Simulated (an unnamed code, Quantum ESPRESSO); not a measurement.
# AlN (Fm-3m): converging a phonon run, part 2 of 5

Wanted: convergence of the phonon frequencies of AlN (Fm-3m).

Quantum ESPRESSO 7.5; DFT LDA, scalar-relativistic, plane waves, PseudoDojo norm-conserving pseudopotentials.

So far. Step 2 (A first look): A gap of 4.3 eV opens on this mesh, so the crystal is taken as an insulator; the start stands at -12 GPa. Step 4 (Self-consistent run for the response): The cell stands at -0.0070 GPa, close enough for phonons. The relaxed cell has a = 4.004 Å (conventional setting).

### Step 5. Linear response at Γ

At q = 0 one unit cell holds all displacements; symmetry groups them into irreducible representations that are solved one by one. The response to a field gives ε∞ and the Born charges, which polar modes need.

The input, ph.in:

```
phonons
&INPUTPH
  prefix = 'x'
  outdir = './tmp'
  fildyn = 'g.dyn'
  tr2_ph = 1.0d-18
  epsil  = .true.
/
0.000000000 0.000000000 0.000000000
```

On the command line:

```console
OMP_NUM_THREADS=1 mpirun -n 2 ph.x -nk 2 -in ph.in > ph.out
```

The program printed:

```text
[banners, grids, parts of the stress and lines that vanish by symmetry left out]
[banner, memory and clock lines left out]
Program PHONON v.7.5

     ./tmp/x.save/

     IMPORTANT: XC functional enforced from input :
     Exchange-correlation= PW
                           (   1   4   0   0   0   0   0)
     Any further DFT definition will be discarded
     Please, verify this is what you really want

     G-vector sticks info

     Reading collected, re-writing distributed wavefunctions in ./tmp/

     Number and degeneracy of irreps per q-point
       N         xq(1)         xq(2)         xq(3)   N irreps
       1   0.000000000   0.000000000   0.000000000       2
        3   3

     Calculation of q =    0.0000000   0.0000000   0.0000000

     phonons

     bravais-lattice index     =            2
     lattice parameter (alat)  =       7.5655  a.u.
     unit-cell volume          =     108.2580 (a.u.)^3
     number of atoms/cell      =            2
     number of atomic types    =            2
     kinetic-energy cut-off    =      84.0000  Ry
     charge density cut-off    =     336.0000  Ry
     convergence threshold     =      1.0E-18
     beta                      =       0.7000
     number of iterations used =            4
     Exchange-correlation= PW
                           (   1   4   0   0   0   0   0)

     celldm(1)=    7.56554  celldm(2)=    0.00000  celldm(3)=    0.00000
     celldm(4)=    0.00000  celldm(5)=    0.00000  celldm(6)=    0.00000

     crystal axes: (cart. coord. in units of alat)
               a(1) = ( -0.5000  0.0000  0.5000 )
               a(2) = (  0.0000  0.5000  0.5000 )
               a(3) = ( -0.5000  0.5000  0.0000 )

     reciprocal axes: (cart. coord. in units 2 pi/alat)
               b(1) = ( -1.0000 -1.0000  1.0000 )
               b(2) = (  1.0000  1.0000  1.0000 )
               b(3) = ( -1.0000  1.0000 -1.0000 )

     Atoms inside the unit cell:

     Cartesian axes

     site n.  atom      mass           positions (alat units)
        1  Al     26.9815   tau(    1) = (   -0.50000    0.50000    0.50000  )
        2  N      14.0070   tau(    2) = (    0.00000    0.00000    0.00000  )

     Computing dynamical matrix for
                    q = (   0.0000000   0.0000000   0.0000000 )

     49 Sym.Ops. (with q -> -q+G )

     G cutoff =  487.1465  (  11191 G-vectors)     FFT grid: ( 32, 32, 32)
     number of k points=    29
                       cart. coord. in units 2pi/alat
        k(    1) = (   0.0000000   0.0000000   0.0000000), wk =   0.0039062
        k(    2) = (  -0.1250000   0.1250000  -0.1250000), wk =   0.0312500
        k(    3) = (  -0.2500000   0.2500000  -0.2500000), wk =   0.0312500
        [... further k-points left out ...]

     PseudoPot. # 1 for Al read from file:
     ./pseudo/Al.upf
     Pseudo is Norm-conserving + core correction, Zval =  3.0
     Using radial grid of 1854 points,  6 beta functions with:
                l(1) =   0
                l(2) =   0
                l(3) =   1
                l(4) =   1
                l(5) =   2
                l(6) =   2

     PseudoPot. # 2 for N  read from file:
     ./pseudo/N.upf
     Pseudo is Norm-conserving + core correction, Zval =  5.0
     Using radial grid of 1058 points,  4 beta functions with:
                l(1) =   0
                l(2) =   0
                l(3) =   1
                l(4) =   1

     Mode symmetry, O_h (m-3m)  point group:

     Electric field:
     Dielectric constant
     Born effective charges as d Force / d E

     Atomic displacements:
     There are    2 irreducible representations

     Representation     1      3 modes -  To be done

     Representation     2      3 modes -  To be done

     Alpha used in Ewald sum =   2.8000

     Electric Fields Calculation

      thresh= 1.000E-02 alpha_mix =  0.700 |ddv_scf|^2 =  3.177E-08

      thresh= 1.782E-05 alpha_mix =  0.700 |ddv_scf|^2 =  2.288E-10

      thresh= 1.513E-06 alpha_mix =  0.700 |ddv_scf|^2 =  1.540E-11

      thresh= 3.924E-07 alpha_mix =  0.700 |ddv_scf|^2 =  1.754E-13

      thresh= 4.188E-08 alpha_mix =  0.700 |ddv_scf|^2 =  1.031E-15

      thresh= 3.211E-09 alpha_mix =  0.700 |ddv_scf|^2 =  3.648E-19

     End of electric fields calculation

          Dielectric constant in cartesian axis

          (       4.985966811      -0.000000000      -0.000000000 )
          (       0.000000000       4.985966811       0.000000000 )
          (      -0.000000000       0.000000000       4.985966811 )

          Effective charges (d Force / dE) in cartesian axis without acoustic sum rule applied (asr)

           atom    1  Al    Mean Z*:        2.92602
      Ex  (        2.92602       -0.00000       -0.00000 )
      Ey  (       -0.00000        2.92602        0.00000 )
      Ez  (       -0.00000        0.00000        2.92602 )
           atom    2  N     Mean Z*:       -2.93604
      Ex  (       -2.93604       -0.00000       -0.00000 )
      Ey  (       -0.00000       -2.93604        0.00000 )
      Ez  (       -0.00000        0.00000       -2.93604 )

          Effective charges Sum: Mean:       -0.01002
             -0.01002       -0.00000       -0.00000
             -0.00000       -0.01002        0.00000
             -0.00000        0.00000       -0.01002

          Effective charges (d Force / dE) in cartesian axis with asr applied:
           atom    1  Al    Mean Z*:        2.93103
      E*x (        2.93103        0.00000        0.00000 )
      E*y (        0.00000        2.93103       -0.00000 )
      E*z (        0.00000       -0.00000        2.93103 )
           atom    2  N     Mean Z*:       -2.93103
      E*x (       -2.93103       -0.00000       -0.00000 )
      E*y (       -0.00000       -2.93103        0.00000 )
      E*z (       -0.00000        0.00000       -2.93103 )

     Representation #   1 modes #   1   2   3

     Self-consistent Calculation

      thresh= 1.000E-02 alpha_mix =  0.700 |ddv_scf|^2 =  8.175E-07

      thresh= 9.042E-05 alpha_mix =  0.700 |ddv_scf|^2 =  5.896E-09

      thresh= 7.678E-06 alpha_mix =  0.700 |ddv_scf|^2 =  1.508E-10

      thresh= 1.228E-06 alpha_mix =  0.700 |ddv_scf|^2 =  7.499E-13

      thresh= 8.660E-08 alpha_mix =  0.700 |ddv_scf|^2 =  6.516E-15

      thresh= 8.072E-09 alpha_mix =  0.700 |ddv_scf|^2 =  8.621E-18

      thresh= 2.936E-10 alpha_mix =  0.700 |ddv_scf|^2 =  1.399E-19

     End of self-consistent calculation

     Convergence has been achieved

     Representation #   2 modes #   4   5   6

     Self-consistent Calculation

      thresh= 1.000E-02 alpha_mix =  0.700 |ddv_scf|^2 =  7.276E-09

      thresh= 8.530E-06 alpha_mix =  0.700 |ddv_scf|^2 =  3.879E-10

      thresh= 1.969E-06 alpha_mix =  0.700 |ddv_scf|^2 =  8.893E-12

      thresh= 2.982E-07 alpha_mix =  0.700 |ddv_scf|^2 =  1.124E-13

      thresh= 3.352E-08 alpha_mix =  0.700 |ddv_scf|^2 =  1.713E-16

      thresh= 1.309E-09 alpha_mix =  0.700 |ddv_scf|^2 =  5.480E-18

      thresh= 2.341E-10 alpha_mix =  0.700 |ddv_scf|^2 =  1.909E-20

     End of self-consistent calculation

     Convergence has been achieved

     Number of q in the star =    1
     List of q in the star:
          1   0.000000000   0.000000000   0.000000000

          Dielectric constant in cartesian axis

          (       4.985966811      -0.000000000      -0.000000000 )
          (       0.000000000       4.985966811       0.000000000 )
          (      -0.000000000       0.000000000       4.985966811 )

          Effective charges (d Force / dE) in cartesian axis without acoustic sum rule applied (asr)

           atom    1  Al    Mean Z*:        2.92602
      Ex  (        2.92602       -0.00000       -0.00000 )
      Ey  (       -0.00000        2.92602        0.00000 )
      Ez  (       -0.00000        0.00000        2.92602 )
           atom    2  N     Mean Z*:       -2.93604
      Ex  (       -2.93604       -0.00000       -0.00000 )
      Ey  (       -0.00000       -2.93604        0.00000 )
      Ez  (       -0.00000        0.00000       -2.93604 )

          Effective charges Sum: Mean:       -0.01002
             -0.01002       -0.00000       -0.00000
             -0.00000       -0.01002        0.00000
             -0.00000        0.00000       -0.01002

          Effective charges (d Force / dE) in cartesian axis with asr applied:
           atom    1  Al    Mean Z*:        2.93103
      E*x (        2.93103        0.00000        0.00000 )
      E*y (        0.00000        2.93103       -0.00000 )
      E*z (        0.00000       -0.00000        2.93103 )
           atom    2  N     Mean Z*:       -2.93103
      E*x (       -2.93103       -0.00000       -0.00000 )
      E*y (       -0.00000       -2.93103        0.00000 )
      E*z (       -0.00000        0.00000       -2.93103 )

     Diagonalizing the dynamical matrix

     q = (    0.000000000   0.000000000   0.000000000 )

 **************************************************************************
     freq (    1) =      -0.040697 [THz] =      -1.357503 [cm-1]
     freq (    2) =      -0.040697 [THz] =      -1.357503 [cm-1]
     freq (    3) =      -0.040697 [THz] =      -1.357503 [cm-1]
     freq (    4) =      14.497929 [THz] =     483.598874 [cm-1]
     freq (    5) =      14.497929 [THz] =     483.598874 [cm-1]
     freq (    6) =      14.497929 [THz] =     483.598874 [cm-1]
 **************************************************************************

     Mode symmetry, O_h (m-3m)  point group:

     freq (   1-   3) =         -1.4  [cm-1]   --> T_1u G_15  G_4- I
     freq (   4-   6) =        483.6  [cm-1]   --> T_1u G_15  G_4- I
```

Numbers from this step:

```
miss of the charge sum rule                                       : 0.01002 e
largest acoustic frequency at the zone centre before the sum rule : -1.36 cm⁻¹
highest optical zone-centre mode (no LO-TO term)                  : 483.6 cm⁻¹
lowest optical zone-centre mode                                   : 483.6 cm⁻¹
mean high-frequency dielectric constant                           : 4.986
largest Born charge in size (third of the trace)                  : 2.936 e
```

Born charge (rows field, columns displacement), before the sum rule (e), principal values of the symmetric part by kind of site:

```csv
atom,atoms with these values,low,middle,high,mean
Al1,1,2.93,2.93,2.93,2.93
N2,1,-2.94,-2.94,-2.94,-2.94
```

In full for Al1:

```
2.93 0.00 0.00
0.00 2.93 0.00
0.00 0.00 2.93
```

High-frequency dielectric tensor:

```
4.99 0.00 0.00
0.00 4.99 0.00
0.00 0.00 4.99
```

The acoustic modes at Γ come out as far as 1.4 cm⁻¹ from zero, where they should vanish, a small numerical error; the Born charges miss their sum rule by 0.010 e, which is good.

### Step 6. Zone-centre analysis

A rigid shift of the crystal must cost nothing, but grids and finite bases break this; the acoustic sum rule is imposed before the matrix is diagonalised again. With Born charges the intensities follow, and the static dielectric tensor.

The input, dynmat.in:

```
&INPUT
  fildyn = 'g.dyn'
  asr    = 'simple'
  fileig = 'dynmat.eig'
  lperm  = .true.
/
```

On the command line:

```console
dynmat.x -in dynmat.in > dynmat.out
```

The program printed:

```text
[banner, memory and clock lines left out]
Program DYNMAT v.7.5

     Reading Dynamical Matrix from file g.dyn
     ...Force constants read
     ...epsilon and Z* read
     A direction for q was not specified:TO-LO splitting will be absent

     Polarizability (A^3 units)
     multiply by 0.429432 for Clausius-Mossotti correction
         5.088470    0.000000   -0.000000
        -0.000000    5.088470    0.000000
        -0.000000    0.000000    5.088470

     IR activities are in (D/A)^2/amu units

# mode   [cm-1]    [THz]      IR
    1     -0.00   -0.0000    0.0000
    2     -0.00   -0.0000    0.0000
    3      0.00    0.0000    0.0000
    4    483.60   14.4980   21.4961
    5    483.60   14.4980   21.4961
    6    483.60   14.4980   21.4961

Electronic dielectric permittivity tensor (relative, adimensional)
         4.985967    0.000000   -0.000000
        -0.000000    4.985967    0.000000
        -0.000000    0.000000    4.985967

 ... with zone-center polar mode contributions
        17.206007   -0.000000   -0.000000
        -0.000000   17.206007   -0.000000
        -0.000000    0.000000   17.206007
```

Read from the output:

```yaml
mean_static_dielectric_constant: 17.21
```

Unit eigenvectors of the mass-weighted matrix after the sum rule; no LO-TO term. The modes at Γ (shares of kinetic energy by element, %):

```csv
mode,frequency (cm⁻¹),symmetry,Al %,N %
1,0.0,acoustic,66,34
2,0.0,acoustic,66,34
3,0.0,acoustic,66,34
4,483.6,T1u,34,66
5,483.6,T1u,34,66
6,483.6,T1u,34,66
```

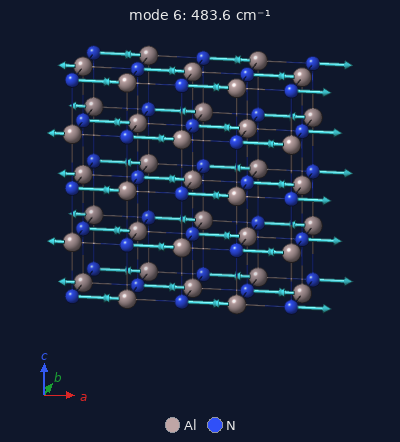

Displacement patterns of mode 6 at Γ; arrows are exaggerated. 2×1×2 conventional cells are drawn. Some periodic images of atoms are drawn too.

Degenerate modes summed, no LO-TO term. Lines of the infrared spectrum (strongest = 100):

```csv
position (cm⁻¹),lines merged,label,"IR intensity, relative"
484,3,T1u,100
```

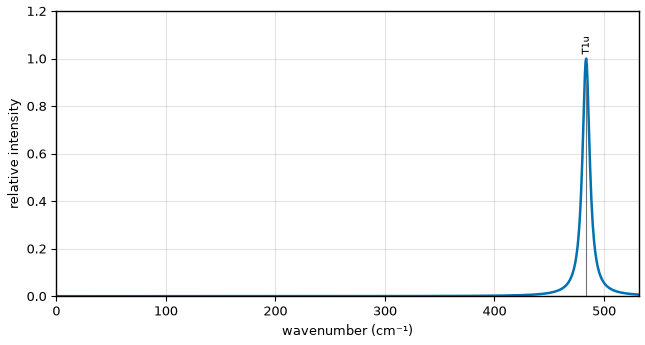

The infrared spectrum, broadened with Lorentzians of width 8 cm⁻¹; bars mark the lines.

Static dielectric tensor (ions relaxed, fixed cell):

```
17.21  0.00  0.00
 0.00 17.21  0.00
 0.00  0.00 17.21
```

The rule moves no optical mode by more than 0.1 cm⁻¹.

### Step 7. Modes along a direction of q (1 0 0)

A longitudinal polar mode sets up a macroscopic field that stiffens it; the term hangs on the direction from which q goes to zero.

The input, dynmat.in:

```
&INPUT
  fildyn = 'g.dyn'
  asr    = 'simple'
  fileig = 'dynmat.eig'
  q(1)   = 1.0
  q(2)   = 0.0
  q(3)   = 0.0
/
```

On the command line:

```console
dynmat.x -in dynmat.in > dynmat.out
```

The program printed:

```text
[banner, memory and clock lines left out]
Program DYNMAT v.7.5

     Reading Dynamical Matrix from file g.dyn
     ...Force constants read
     ...epsilon and Z* read

     Polarizability (A^3 units)
     multiply by 0.429432 for Clausius-Mossotti correction
         5.088470    0.000000   -0.000000
        -0.000000    5.088470    0.000000
        -0.000000    0.000000    5.088470

     IR activities are in (D/A)^2/amu units

# mode   [cm-1]    [THz]      IR
    1      0.00    0.0000    0.0000
    2      0.00    0.0000    0.0000
    3      0.00    0.0000    0.0000
    4    483.60   14.4980   21.4961
    5    483.60   14.4980   21.4961
    6    898.37   26.9324   21.4961
```

Numbers from this step:

| Property | Result |
| --- | --- |
| highest mode moved by the LO-TO term | 898.4 cm⁻¹ |

Zone-centre frequencies as printed; negative means imaginary. Modes:

```csv
mode,frequency (cm⁻¹)
1,0
2,0
3,0
4,483.6
5,483.6
6,898.4
```

The field moves one mode, from 484 to 898 cm⁻¹; the others stay.

### Step 8. Ground state, cutoff 29 Ry

Energy, stress and frequencies converge at unlike rates, so the cutoff is scanned on the frequencies themselves.

The input, scf.in:

```
&CONTROL
  calculation = 'scf'
  prefix      = 'x'
  outdir      = './tmp'
  pseudo_dir  = './pseudo'
  tprnfor     = .true.
  tstress     = .true.
/
&SYSTEM
  ibrav       = 2
  celldm(1)   = 7.56554135
  nat         = 2
  ntyp        = 2
  ecutwfc     = 29.0
  occupations = 'fixed'
  nbnd        = 6
/
&ELECTRONS
  conv_thr         = 1.0d-12
  mixing_beta      = 0.7
  electron_maxstep = 100
/
ATOMIC_SPECIES
 Al     26.9815  Al.upf
 N      14.0070  N.upf
ATOMIC_POSITIONS crystal
 Al     0.500000000   0.500000000   0.500000000
 N      0.000000000   0.000000000   0.000000000
K_POINTS automatic
 8 8 8 0 0 0
```

On the command line:

```console
OMP_NUM_THREADS=1 mpirun -n 2 pw.x -nk 2 -in scf.in > scf.out
```

The program printed:

```text
[banners, grids, parts of the stress and lines that vanish by symmetry left out]
[banner, memory and clock lines left out]
Program PWSCF v.7.5

[...]
kinetic-energy cutoff     =      29.0000  Ry
     charge density cutoff     =     116.0000  Ry
     scf convergence threshold =      1.0E-12
[...]
Exchange-correlation= SLA  PW   NOGX NOGC
                           (   1   4   0   0   0   0   0)
[...]
48 Sym. Ops., with inversion, found
[...]
number of k points=    29
[...]
End of self-consistent calculation
[...]
highest occupied, lowest unoccupied level (ev):    11.6673   16.1504
!    total energy              =     -25.32909529 Ry
[...]
convergence has been achieved in  11 iterations
[...]
atom    1 type  1   force =    -0.00000000    0.00000000   -0.00000000
     atom    2 type  2   force =    -0.00000000    0.00000000   -0.00000000
     Total force =     0.000000     Total SCF correction =     0.000000
[...]
total   stress  (Ry/bohr**3)                   (kbar)     P=     -866.21
[...]
XML data file, charge density, pseudopotentials, collected wavefunctions
```

### Step 9. Linear response at Γ, cutoff 29 Ry

It starts from a fresh copy of the ground state of step 8.

Changes to ph.in since step 5:

```diff
@@ -4,3 +4,3 @@
   outdir = './tmp'
-  fildyn = 'g.dyn'
+  fildyn = 's.dyn'
   tr2_ph = 1.0d-18
```

On the command line:

```console
OMP_NUM_THREADS=1 mpirun -n 2 ph.x -nk 2 -in ph.in > ph.out
```

The program printed:

```text
[banners, grids, parts of the stress and lines that vanish by symmetry left out]
[banner, memory and clock lines left out]
Program PHONON v.7.5

[...]
Exchange-correlation= PW
                           (   1   4   0   0   0   0   0)
[...]
kinetic-energy cut-off    =      29.0000  Ry
     charge density cut-off    =     116.0000  Ry
     convergence threshold     =      1.0E-18
[...]
Exchange-correlation= PW
                           (   1   4   0   0   0   0   0)
[...]
q = (   0.0000000   0.0000000   0.0000000 )
     49 Sym.Ops. (with q -> -q+G )
     G cutoff =  168.1815  (   2277 G-vectors)     FFT grid: ( 20, 20, 20)
     number of k points=    29
[...]
Mode symmetry, O_h (m-3m)  point group:
[...]
Dielectric constant
[...]
End of electric fields calculation
          Dielectric constant in cartesian axis
          (       5.242607892      -0.000000000       0.000000000 )
[...]
Ey  (       -0.00000        2.93784        0.00000 )
      Ez  (       -0.00000       -0.00000        2.93784 )
           atom    2  N     Mean Z*:       -2.93073
      Ex  (       -2.93073       -0.00000       -0.00000 )
      Ey  (       -0.00000       -2.93073        0.00000 )
      Ez  (       -0.00000        0.00000       -2.93073 )
          Effective charges Sum: Mean:        0.00712
[...]
Effective charges (d Force / dE) in cartesian axis with asr applied:
           atom    1  Al    Mean Z*:        2.93428
[...]
atom    2  N     Mean Z*:       -2.93428
[...]
q = (    0.000000000   0.000000000   0.000000000 )
[...]
freq (    1) =      -0.327838 [THz] =     -10.935514 [cm-1]
     freq (    2) =      -0.327838 [THz] =     -10.935514 [cm-1]
     freq (    3) =      -0.327838 [THz] =     -10.935514 [cm-1]
     freq (    4) =      15.916454 [THz] =     530.915743 [cm-1]
     freq (    5) =      15.916454 [THz] =     530.915743 [cm-1]
     freq (    6) =      15.916454 [THz] =     530.915743 [cm-1]
[...]
Mode symmetry, O_h (m-3m)  point group:
     freq (   1-   3) =        -10.9  [cm-1]   --> T_1u G_15  G_4- I
     freq (   4-   6) =        530.9  [cm-1]   --> T_1u G_15  G_4- I
```

### Step 10. Self-consistent run for the response, cutoff 42 Ry

Changes to scf.in since step 8:

```diff
@@ -13,3 +13,3 @@
   ntyp        = 2
-  ecutwfc     = 29.0
+  ecutwfc     = 42.0
   occupations = 'fixed'
```

On the command line:

```console
OMP_NUM_THREADS=1 mpirun -n 2 pw.x -nk 2 -in scf.in > scf.out
```

The program printed:

```text
[banners, grids, parts of the stress and lines that vanish by symmetry left out]
[banner, memory and clock lines left out]
Program PWSCF v.7.5

[...]
kinetic-energy cutoff     =      42.0000  Ry
     charge density cutoff     =     168.0000  Ry
     scf convergence threshold =      1.0E-12
[...]
Exchange-correlation= SLA  PW   NOGX NOGC
                           (   1   4   0   0   0   0   0)
[...]
48 Sym. Ops., with inversion, found
[...]
number of k points=    29
[...]
End of self-consistent calculation
[...]
highest occupied, lowest unoccupied level (ev):    11.3221   16.1079
!    total energy              =     -25.59600402 Ry
[...]
convergence has been achieved in  15 iterations
[...]
atom    1 type  1   force =     0.00000000    0.00000000    0.00000000
     atom    2 type  2   force =     0.00000000    0.00000000    0.00000000
     Total force =     0.000000     Total SCF correction =     0.000000
[...]
total   stress  (Ry/bohr**3)                   (kbar)     P=     -366.07
[...]
XML data file, charge density, pseudopotentials, collected wavefunctions
```

(Part 2 of 5 ends here.)

[Host names and launcher messages were left out of these logs when they were recorded.]

[Logs are printed without paths, hosts, clocks, repeated set-up lines and the standing remarks that a program may print on its own settings, such as how far it seeks lower states.]

[Hosts, paths, dates, database ids (printed as entryN), source tags and the programs' standing remarks are cut or masked in the printed files.]
